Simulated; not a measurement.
# Sn: a two-dimensional strain map

The task, for Sn: map the energy over biaxial and axial strain.

Program: an electronic-structure code. Level of theory: DFT PBEsol, scalar-relativistic, plane waves, PAW. These are calculated values, not measurements.

1 further run of the same task is left out (it didn't finish).

### Step 1. The structure to begin with

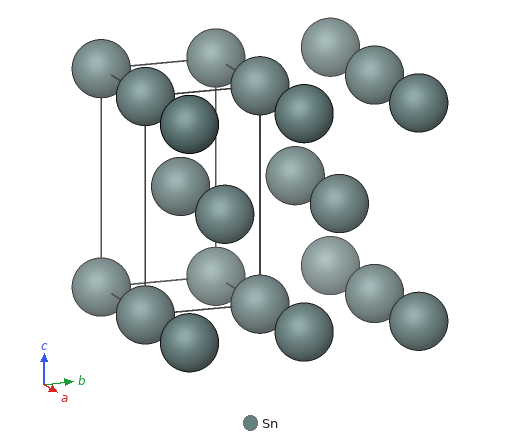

The starting structure, seen slightly off an axis (tin teal). 2×2×1 cells are drawn. Atoms on the faces are drawn again on the opposite ones. The cell drawn here is the conventional one.

Coordinates:

```cif
data_structure
_symmetry_space_group_name_H-M 'I4/mmm'
_symmetry_Int_Tables_number 139
_cell_length_a 3.1815
_cell_length_b 3.1815
_cell_length_c 5.8313
_cell_angle_alpha 90.000
_cell_angle_beta 90.000
_cell_angle_gamma 90.000
_cell_volume 59.02
loop_
_atom_site_label
_atom_site_type_symbol
_atom_site_symmetry_multiplicity
_atom_site_Wyckoff_symbol
_atom_site_fract_x
_atom_site_fract_y
_atom_site_fract_z
_atom_site_occupancy
Sn1 Sn 2 a 0.00000 0.00000 0.00000 1
```

The cell is taken as given, not relaxed at this level.

### Step 2. The reference: the undisturbed cell on the scan's mesh

input.yaml

```yaml
crystal:
  lattice:
    - [-1.59075, 1.59075, 2.91565]
    - [1.59075, -1.59075, 2.91565]
    - [1.59075, 1.59075, -2.91565]
  atoms:
    - { symbol: Sn, position: [0.0, 0.0, 0.0] }
basis:
  ecutwfc: 420
kpoints:
  mp_grid: { grid: [20, 20, 20] }
hamiltonian:
  xc: pbesol
scf:
  occupations: { method: gaussian, width: 0.15 }
output:
  forces: true
  stress: true
  eigenvalues: true
```

Standard output, cut to the lines that bear on the results:

```text
Warning: RAYON_NUM_THREADS=1 ignored (pool sized by the plan → 1); use --threads N
[...]
Pseudopotentials: kind: paw
Pseudopotential: Sn, paw, valence charge 14, recommended cutoff 420 eV (normal), Sn.paw
Functional definition: PBEsol
[...]
Crystal: 1 atoms, lattice volume = 29.512 Å³
Basis set: ecut = 420 eV, 581 PW (Γ), exchange–correlation on 50×50×50 points (8 copies of the dense FFT grid, shifted against one another)
Bands: 11, of which v1, the nominal top of the filled ones, is band 7 counted from 1 (6 counted from 0)
Symmetry: 16 space group operations
Space group: I4/mmm (ITA 139), of the structure as read, at distance tolerance 3.1e-5 Å
k-points: 641 of 8000
[...]
SCF iter   1: F=—  HF=-5949.685470 eV  |F-HF|=—  |Δ(HF+E_count)|=         —  Δρ=2.66e-3  dr2=1.30e-3  ethr=1.77e-3  ⟨swp⟩=5.0  Hψ=41019  notcnv=0
[...]
SCF iter   6: F=-5949.684164 eV  HF=-5949.684164 eV  |F-HF|=2.23e-8  |Δ(HF+E_count)|=   6.11e-7  Δρ=8.02e-6  dr2=2.36e-8  ethr=7.14e-10  ⟨swp⟩=4.2  Hψ=33866  notcnv=0
[...]
SCF converged after 6 iterations
Free energy (F): -5949.684164 eV
[...]
E sigma→0 (E₀):  -5949.680941 eV
Entropy (-TS):   -0.006445 eV (-6.445 meV/atom)
Fermi energy:    9.545419 eV
[...]
--- Forces (eV/Å), atoms counted from 1 ---
  atom   1  Sn     0.00000000     0.00000000    -0.00000000
[...]
--- Stress (GPa, compression-positive) ---
       -3.320433       0.000000       0.000000
        0.000000      -3.320433       0.000000
        0.000000       0.000000      -5.675933
  P = ⅓ Tr σ = -4.1056 GPa (-41.056 kbar)
--- Band table (eV; the first three rows and the last of 641) ---
  k-point 0: bands = ["-12.0132", "-11.9284", "-11.8417", "-11.8417", "-11.7563", "-1.0489", "15.2963", "16.7982", "16.7982", "20.0969", "20.5876"]
[...]
```

It took 6.1 s on 1 thread of an x86-64 CPU, shared host; peak memory 0.53 GiB.

The reference gives a free energy of -5949.6842 eV, pressure -4.11 GPa, largest force 0.000 eV/Å and gap on the mesh none (metal).

### Step 3. Next: a two-dimensional strain map

The cell is strained by p along both x and y and by q along z, with fractional coordinates fixed.

### Step 4. p = -0.080, q = -0.080

input.yaml: that of step 2 with these lines changed.

```diff
@@ -2,5 +2,5 @@
   lattice:
-    - [-1.59075, 1.59075, 2.91565]
-    - [1.59075, -1.59075, 2.91565]
-    - [1.59075, 1.59075, -2.91565]
+    - [-1.46349, 1.46349, 2.682398]
+    - [1.46349, -1.46349, 2.682398]
+    - [1.46349, 1.46349, -2.682398]
   atoms:
```

Standard output, cut to the lines that bear on the results:

```text
Warning: RAYON_NUM_THREADS=1 ignored (pool sized by the plan → 1); use --threads N
[...]
[... 3 set-up lines as earlier in the session ...]
[...]
Crystal: 1 atoms, lattice volume = 22.981 Å³
Basis set: ecut = 420 eV, 437 PW (Γ), exchange–correlation on 48×48×48 points (8 copies of the dense FFT grid, shifted against one another)
Bands: 11, of which v1, the nominal top of the filled ones, is band 7 counted from 1 (6 counted from 0)
[... 1 set-up line as earlier in the session ...]
Space group: I4/mmm (ITA 139), of the structure as read, at distance tolerance 2.8e-5 Å
k-points: 641 of 8000
[...]
SCF iter   1: F=—  HF=-5949.596952 eV  |F-HF|=—  |Δ(HF+E_count)|=         —  Δρ=3.20e-3  dr2=1.20e-3  ethr=1.77e-3  ⟨swp⟩=5.0  Hψ=41152  notcnv=0
[...]
SCF iter   6: F=-5949.595898 eV  HF=-5949.595898 eV  |F-HF|=1.21e-7  |Δ(HF+E_count)|=   1.17e-6  Δρ=2.56e-5  dr2=9.46e-8  ethr=7.14e-10  ⟨swp⟩=4.4  Hψ=29076  notcnv=0
[...]
SCF converged after 6 iterations
Free energy (F): -5949.595898 eV
[...]
E sigma→0 (E₀):  -5949.593090 eV
Entropy (-TS):   -0.005616 eV (-5.616 meV/atom)
Fermi energy:    13.459353 eV
[...]
--- Forces (eV/Å), atoms counted from 1 ---
  atom   1  Sn    -0.00000000    -0.00000000    -0.00000000
[...]
--- Stress (GPa, compression-positive) ---
       14.499832      -0.000000      -0.000000
       -0.000000      14.499832       0.000000
       -0.000000       0.000000       7.423331
  P = ⅓ Tr σ = 12.1410 GPa (121.410 kbar)
--- Band table (eV; the first three rows and the last of 641) ---
  k-point 0: bands = ["-8.4611", "-8.2464", "-8.0799", "-8.0799", "-7.9261", "0.9174", "21.0301", "22.7235", "22.7235", "24.9582", "25.4806"]
[...]
```

It took 5 s on 1 thread of an x86-64 CPU, shared host; peak memory 0.5 GiB.

### Step 5. p = -0.080, q = 0.000

input.yaml: that of step 4 with these lines changed.

```diff
@@ -2,5 +2,5 @@
   lattice:
-    - [-1.46349, 1.46349, 2.682398]
-    - [1.46349, -1.46349, 2.682398]
-    - [1.46349, 1.46349, -2.682398]
+    - [-1.46349, 1.46349, 2.91565]
+    - [1.46349, -1.46349, 2.91565]
+    - [1.46349, 1.46349, -2.91565]
   atoms:
```

Standard output, cut to the lines that bear on the results:

```text
[...]
SCF converged after 7 iterations
Free energy (F): -5949.633021 eV
[...]
E sigma→0 (E₀):  -5949.629609 eV
Entropy (-TS):   -0.006824 eV (-6.824 meV/atom)
Fermi energy:    12.010496 eV
[...]
--- Forces (eV/Å), atoms counted from 1 ---
  atom   1  Sn    -0.00000000     0.00000000     0.00000000
[...]
--- Stress (GPa, compression-positive) ---
        9.071656      -0.000000       0.000000
       -0.000000       9.071656       0.000000
       -0.000000      -0.000000      -0.375089
  P = ⅓ Tr σ = 5.9227 GPa (59.227 kbar)
--- Band table (eV; the first three rows and the last of 641) ---
  k-point 0: bands = ["-9.8440", "-9.6434", "-9.4220", "-9.4220", "-9.2892", "0.1537", "17.3564", "20.8158", "20.8158", "21.6495", "23.9650"]
[...]
```

Wall time 6.3 s (1 thread of an x86-64 CPU, shared host); peak memory 0.5 GiB.

### Step 6. At p = -0.080, q = 0.080

input.yaml: that of step 5 with these lines changed.

```diff
@@ -2,5 +2,5 @@
   lattice:
-    - [-1.46349, 1.46349, 2.91565]
-    - [1.46349, -1.46349, 2.91565]
-    - [1.46349, 1.46349, -2.91565]
+    - [-1.46349, 1.46349, 3.148902]
+    - [1.46349, -1.46349, 3.148902]
+    - [1.46349, 1.46349, -3.148902]
   atoms:
```

Standard output, cut to the lines that bear on the results:

```text
[...]
SCF converged after 7 iterations
Free energy (F): -5949.603956 eV
[...]
E sigma→0 (E₀):  -5949.600718 eV
Entropy (-TS):   -0.006476 eV (-6.476 meV/atom)
Fermi energy:    10.806434 eV
[...]
--- Forces (eV/Å), atoms counted from 1 ---
  atom   1  Sn     0.00000000     0.00000000     0.00000000
[...]
--- Stress (GPa, compression-positive) ---
        5.637569       0.000000       0.000000
        0.000000       5.637569      -0.000000
        0.000000      -0.000000      -3.944816
  P = ⅓ Tr σ = 2.4434 GPa (24.434 kbar)
--- Band table (eV; the first three rows and the last of 641) ---
  k-point 0: bands = ["-11.0323", "-10.8410", "-10.5929", "-10.5929", "-10.4692", "-0.5452", "14.3900", "18.4519", "19.2436", "19.2436", "22.8619"]
[...]
```

Wall time 7.4 s (1 thread of an x86-64 CPU, shared host); peak memory 0.52 GiB.

### Step 7. Point p = 0.000, q = -0.080

input.yaml: that of step 6 with these lines changed.

```diff
@@ -2,5 +2,5 @@
   lattice:
-    - [-1.46349, 1.46349, 3.148902]
-    - [1.46349, -1.46349, 3.148902]
-    - [1.46349, 1.46349, -3.148902]
+    - [-1.59075, 1.59075, 2.682398]
+    - [1.59075, -1.59075, 2.682398]
+    - [1.59075, 1.59075, -2.682398]
   atoms:
```

Standard output, cut to the lines that bear on the results:

```text
Warning: RAYON_NUM_THREADS=1 ignored (pool sized by the plan → 1); use --threads N
[...]
[... 3 set-up lines as earlier in the session ...]
[...]
Crystal: 1 atoms, lattice volume = 27.151 Å³
Basis set: ecut = 420 eV, 541 PW (Γ), exchange–correlation on 48×48×48 points (8 copies of the dense FFT grid, shifted against one another)
Bands: 11, of which v1, the nominal top of the filled ones, is band 7 counted from 1 (6 counted from 0)
[... 1 set-up line as earlier in the session ...]
Space group: I4/mmm (ITA 139), of the structure as read, at distance tolerance 3.0e-5 Å
k-points: 641 of 8000
[...]
SCF iter   1: F=—  HF=-5949.745882 eV  |F-HF|=—  |Δ(HF+E_count)|=         —  Δρ=2.70e-3  dr2=1.21e-3  ethr=1.77e-3  ⟨swp⟩=5.0  Hψ=41204  notcnv=0
[...]
SCF iter   7: F=-5949.744644 eV  HF=-5949.744644 eV  |F-HF|=1.07e-8  |Δ(HF+E_count)|=   9.52e-8  Δρ=5.79e-6  dr2=7.20e-9  ethr=7.14e-10  ⟨swp⟩=5.6  Hψ=31580  notcnv=0
[...]
SCF converged after 7 iterations
Free energy (F): -5949.744644 eV
[...]
E sigma→0 (E₀):  -5949.741670 eV
Entropy (-TS):   -0.005948 eV (-5.948 meV/atom)
Fermi energy:    10.776570 eV
[...]
--- Forces (eV/Å), atoms counted from 1 ---
  atom   1  Sn     0.00000000     0.00000000    -0.00000000
[...]
--- Stress (GPa, compression-positive) ---
       -0.638114       0.000000       0.000000
        0.000000      -0.638114       0.000000
        0.000000      -0.000000      -2.209021
  P = ⅓ Tr σ = -1.1617 GPa (-11.617 kbar)
--- Band table (eV; the first three rows and the last of 641) ---
  k-point 0: bands = ["-10.8212", "-10.7203", "-10.6779", "-10.6779", "-10.5824", "-0.4087", "18.0946", "18.5060", "18.5060", "21.6994", "22.3125"]
[...]
```

It took 6.6 s on 1 thread of an x86-64 CPU, shared host; peak memory 0.53 GiB.

### Step 8. p = 0.000, q = 0.080

input.yaml: that of step 7 with these lines changed.

```diff
@@ -2,5 +2,5 @@
   lattice:
-    - [-1.59075, 1.59075, 2.682398]
-    - [1.59075, -1.59075, 2.682398]
-    - [1.59075, 1.59075, -2.682398]
+    - [-1.59075, 1.59075, 3.148902]
+    - [1.59075, -1.59075, 3.148902]
+    - [1.59075, 1.59075, -3.148902]
   atoms:
```

Standard output, cut to the lines that bear on the results:

```text
Warning: RAYON_NUM_THREADS=1 ignored (pool sized by the plan → 1); use --threads N
[...]
[... 3 set-up lines as earlier in the session ...]
[...]
Crystal: 1 atoms, lattice volume = 31.873 Å³
Basis set: ecut = 420 eV, 631 PW (Γ), exchange–correlation on 54×54×54 points (8 copies of the dense FFT grid, shifted against one another)
Bands: 11, of which v1, the nominal top of the filled ones, is band 7 counted from 1 (6 counted from 0)
[... 1 set-up line as earlier in the session ...]
Space group: I4/mmm (ITA 139), of the structure as read, at distance tolerance 3.2e-5 Å
k-points: 641 of 8000
[...]
SCF iter   1: F=—  HF=-5949.588154 eV  |F-HF|=—  |Δ(HF+E_count)|=         —  Δρ=2.41e-3  dr2=1.06e-3  ethr=1.77e-3  ⟨swp⟩=5.0  Hψ=41598  notcnv=0
[...]
SCF iter   7: F=-5949.586918 eV  HF=-5949.586918 eV  |F-HF|=1.28e-8  |Δ(HF+E_count)|=   1.67e-7  Δρ=5.76e-6  dr2=8.96e-9  ethr=7.14e-10  ⟨swp⟩=6.3  Hψ=33944  notcnv=0
[...]
SCF converged after 7 iterations
Free energy (F): -5949.586918 eV
[...]
E sigma→0 (E₀):  -5949.583118 eV
Entropy (-TS):   -0.007600 eV (-7.600 meV/atom)
Fermi energy:    8.487201 eV
[...]
--- Forces (eV/Å), atoms counted from 1 ---
  atom   1  Sn     0.00000000     0.00000000     0.00000000
[...]
--- Stress (GPa, compression-positive) ---
       -4.751458       0.000000       0.000000
        0.000000      -4.751458       0.000000
       -0.000000      -0.000000      -7.200131
  P = ⅓ Tr σ = -5.5677 GPa (-55.677 kbar)
--- Band table (eV; the first three rows and the last of 641) ---
  k-point 0: bands = ["-13.0346", "-12.9664", "-12.8552", "-12.8552", "-12.7693", "-1.6303", "12.7666", "15.4019", "15.4019", "16.9969", "19.1620"]
[...]
```

Run time: 6.9 s. Hardware: 1 thread of an x86-64 CPU, shared host; peak memory 0.55 GiB.

### Step 9. Point p = 0.080, q = -0.080

input.yaml: that of step 8 with these lines changed.

```diff
@@ -2,5 +2,5 @@
   lattice:
-    - [-1.59075, 1.59075, 3.148902]
-    - [1.59075, -1.59075, 3.148902]
-    - [1.59075, 1.59075, -3.148902]
+    - [-1.71801, 1.71801, 2.682398]
+    - [1.71801, -1.71801, 2.682398]
+    - [1.71801, 1.71801, -2.682398]
   atoms:
```

Standard output, cut to the lines that bear on the results:

```text
[...]
SCF converged after 6 iterations
Free energy (F): -5949.632633 eV
[...]
E sigma→0 (E₀):  -5949.629116 eV
Entropy (-TS):   -0.007033 eV (-7.033 meV/atom)
Fermi energy:    8.642134 eV
[...]
--- Forces (eV/Å), atoms counted from 1 ---
  atom   1  Sn     0.00000000    -0.00000000    -0.00000000
[...]
--- Stress (GPa, compression-positive) ---
       -6.323543      -0.000000      -0.000000
       -0.000000      -6.323543      -0.000000
       -0.000000       0.000000      -6.782274
  P = ⅓ Tr σ = -6.4765 GPa (-64.765 kbar)
--- Band table (eV; the first three rows and the last of 641) ---
  k-point 0: bands = ["-12.8223", "-12.7796", "-12.7796", "-12.7743", "-12.7225", "-1.4820", "15.0715", "15.1437", "15.1437", "19.1372", "19.3285"]
[...]
```

Wall time 6.4 s (1 thread of an x86-64 CPU, shared host); peak memory 0.55 GiB.

[end of part 1 of 2]
